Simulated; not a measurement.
Rh: single-point calculation

- system: Rh (1 atom in the cell)
- method: DFT, LDA, plane waves, PAW, no spin polarisation

The structure derives from an entry of the Crystallography Open Database.

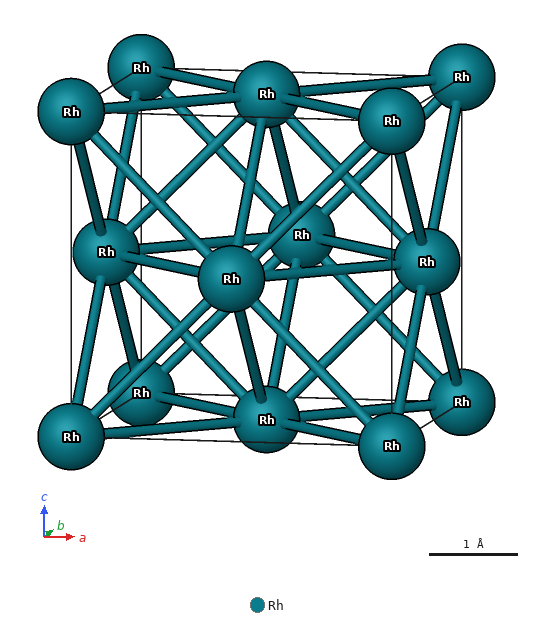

Fig. 1: The structure as given in the input (ball-and-stick view of the cell 4 times as large as that of the calculation, set on its symmetry axes, seen slightly off an axis).

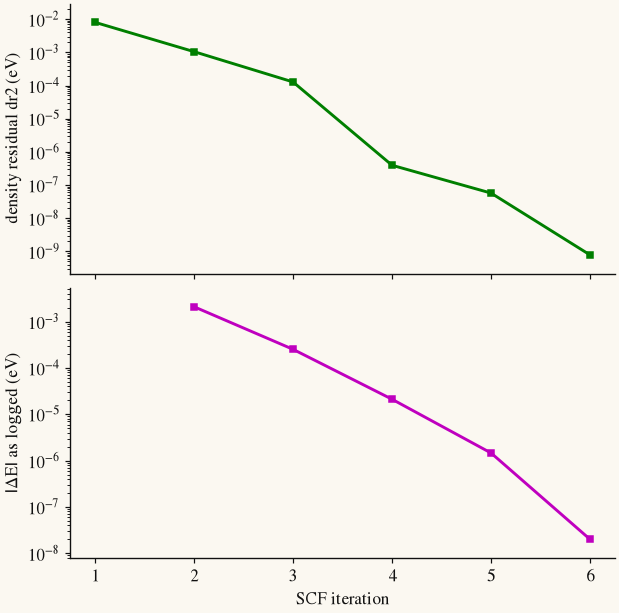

Fig. 2: Convergence of the self-consistent field: density residual dr2 and size of the energy change against the SCF iteration. The residual falls at every step.

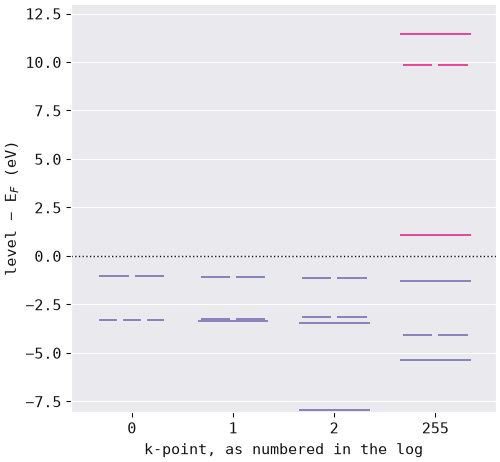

Fig. 3: Kohn–Sham levels near the Fermi level (dotted) at the few k-points that the log prints; levels within 0.02 eV of each other stand side by side. The system is metallic on the full mesh.

The input that produced these results follows, with the program's output.

Input:
```yaml
crystal:
  lattice:
    - [0.0, 1.8768452935, 1.8768452935]
    - [1.8768452935, 0.0, 1.8768452935]
    - [1.8768452935, 1.8768452935, 0.0]
  atoms:
    - { symbol: Rh, position: [0.0, 0.0, 0.0] }
basis:
  ecutwfc: 420
kpoints:
  mp_grid: { grid: [20, 20, 20] }
hamiltonian:
  xc: lda
scf:
  occupations: { method: gaussian, width: 0.1 }
  algorithm: density_mixing
output:
  forces: true
  eigenvalues: true
  stress: true
```

Command:
```bash
dft run input.yaml --threads 1 --pin off --max-ram 3072MiB --backend cpu --events-out ev --progress --plain --runs-dir out
```

Output:
```
Engine: dft, x86_64-unknown-linux-gnu
Pseudopotentials: kind: paw
Pseudopotential: Rh, paw, valence charge 17, recommended cutoff 420 eV (normal), Rh.paw
Functional definition: SPW92
  exchange = slater_x
  correlation = pw_c
Crystal: 1 atoms, lattice volume = 13.223 Å³
Basis set: ecut = 420 eV, 259 PW (Γ)
Bands: 13, of which v1, the nominal top of the filled ones, is band 9 counted from 1 (8 counted from 0)
Symmetry: 48 space group operations
Space group: Fm-3m (ITA 225), of the structure as read, at distance tolerance 2.4e-5 Å
k-points: 256 of 8000
Non-local potential: Rh, projectors of the file, l = 0: 3, l = 1: 2, l = 2: 2, l = 3: 1
PAW form: soft (Blöchl's): semilocal exchange-correlation on the pseudo side does not see the compensation charge
PAW frozen core: Rh, regenerated for the run's functional, and the local potential with it (the file was generated under x = pbe(κ = 0.804, μ = 0.2195149727645171), c = pbe(β = 0.06672455060314922))
PAW one-centre angular grid: Rh, 590 points (default); XC on 64 Gauss nodes
Initial density: superposition of atomic densities (neutral atoms: chi_scale 0, normalization atom), corrected by the library's trained network
Initial wavefunctions: pseudopotential atomic-orbital guess
Functional: x = slater, c = lda
SCF iter   1: F=—  HF=-6278.655121 eV  |F-HF|=—  |Δ(HF+E_count)|=         —  Δρ=1.04e-2  dr2=8.04e-3  ethr=1.77e-3  ⟨swp⟩=4.7  Hψ=18153  notcnv=0
preconditioner: auto → none  [metal: Δε(μ)=0.008 eV  Ē_g=14.393 eV  σ=0.100 eV  W_gap=0.04  n_scr=0 (ndim 8)  ℏωp=30.6 eV  f_vac=0.000  D(μ)=1.09/eV (n_scr^D=14)]
SCF iter   2: F=—  HF=-6278.653033 eV  |F-HF|=—  |Δ(HF+E_count)|=   2.09e-3  Δρ=4.69e-3  dr2=1.05e-3  ethr=4.73e-5  ⟨swp⟩=2.5  Hψ=6878  notcnv=0
SCF iter   3: F=—  HF=-6278.652781 eV  |F-HF|=—  |Δ(HF+E_count)|=   2.52e-4  Δρ=2.38e-3  dr2=1.28e-4  ethr=6.19e-6  ⟨swp⟩=2.5  Hψ=4986  notcnv=0
SCF iter   4: F=—  HF=-6278.652760 eV  |F-HF|=—  |Δ(HF+E_count)|=   2.11e-5  Δρ=1.12e-4  dr2=3.94e-7  ethr=7.52e-7  ⟨swp⟩=2.0  Hψ=3501  notcnv=0
SCF iter   5: F=—  HF=-6278.652761 eV  |F-HF|=—  |Δ(HF+E_count)|=   1.46e-6  Δρ=4.65e-5  dr2=5.71e-8  ethr=2.32e-9  ⟨swp⟩=2.6  Hψ=5475  notcnv=0
SCF iter   6: F=-6278.652761 eV  HF=-6278.652761 eV  |F-HF|=4.38e-10  |Δ(HF+E_count)|=   2.00e-8  Δρ=5.63e-6  dr2=7.78e-10  ethr=3.36e-10  ⟨swp⟩=3.3  Hψ=11906  notcnv=0
SCF 1 converged in 6 iterations: F = -6278.652761 eV  dr2 = 7.78e-10
  greatest PAW one-centre occupation: 1.000 electrons in one spin orbital (limit 2), on the Rh atom at site 0 (counted from 0), in its partial waves of l = 0
SCF converged after 6 iterations
Free energy (F): -6278.652761 eV
Harris-Foulkes:  -6278.652761 eV  (|F-HF|=4.38e-10)
Internal energy: -6278.647315 eV  (E = F + TS)
E sigma→0 (E₀):  -6278.650038 eV
Entropy (-TS):   -0.005446 eV (-5.446 meV/atom)
Fermi energy:    23.216677 eV
--- Per-component energies (eV) ---
  E_band       = -73.201103
  E_kinetic    = 574.783403
  E_local      = -1520.200240  (includes V_loc(G=0)·N_el)
  E_nonlocal   = 360.205289
  E_hartree    = 532.505243
  E_xc         = -221.236823
  E_vxc        = -278.974220  (∫ρ·V_xc dr)
  E_paw        = -3463.842977  (= ΣΔE_a)
  E_vpaw       = -274.027073  (= ΣTr[D̂ρ^β])
  E_aug_tail   = 0.000724  (compensation charges beyond the density's cutoff)
  E_ewald      = -2541.484416
  E_core_change = 0.622482  (= ΣΔE_core)
  E_smearing   = -0.005446  (= −TS)
  E_closure    = 0.000000  (closes the sum)
  Σ components = -6278.652761   (vs F -6278.652761, Δ=0.00e0)
--- Forces (eV/Å), atoms counted from 1 ---
  atom   1  Rh     0.00000000    -0.00000000     0.00000000
  max |Σ_I F_I| component: 3.12e-31 eV/Å
--- Stress (GPa, compression-positive) ---
       -0.006989       0.000000       0.000000
       -0.000000      -0.006989      -0.000000
        0.000000      -0.000000      -0.006989
  P = ⅓ Tr σ = -0.0070 GPa (-0.070 kbar)
--- Band table (eV; the first three rows and the last of 256) ---
  k-point 0: bands = ["-55.6414", "-23.1148", "-23.1148", "-23.1148", "14.8665", "19.9107", "19.9107", "19.9107", "22.1682", "22.1682", "38.9478", "44.4378", "44.4378"]
  k-point 1: bands = ["-55.6381", "-23.1363", "-23.1177", "-23.1177", "14.9718", "19.8622", "19.9532", "19.9532", "22.1435", "22.1435", "39.1052", "43.9037", "44.5931"]
  k-point 2: bands = ["-55.6286", "-23.1985", "-23.1260", "-23.1260", "15.2762", "19.7365", "20.0679", "20.0679", "22.0857", "22.0857", "39.5404", "42.7126", "45.0506"]
  k-point 255: bands = ["-55.4620", "-23.6713", "-23.6713", "-23.4341", "17.8683", "19.1546", "19.1546", "21.9220", "24.2820", "33.0659", "33.0659", "34.6575", "36.2672"]
```

Summary:

```csv
quantity,value
outcome,converged
space group (tolerance 0.01 Å),Fm-3m (225)
electrons treated,17
free energy,−6278.6528 eV
Fermi energy,23.217 eV
gap on the k-point mesh,none (metallic)
pressure,−0.01 GPa
largest force (length of the vector),under 0.001 eV/Å
hardware,"1 thread of Intel Xeon @ 2.50GHz (Skylake/Cascade Lake), 64 GiB of memory available, shared host"
wall time,2.6 s
peak memory,0.36 GiB
```

Settings chosen away from the usual ones: scf.algorithm set to density_mixing.
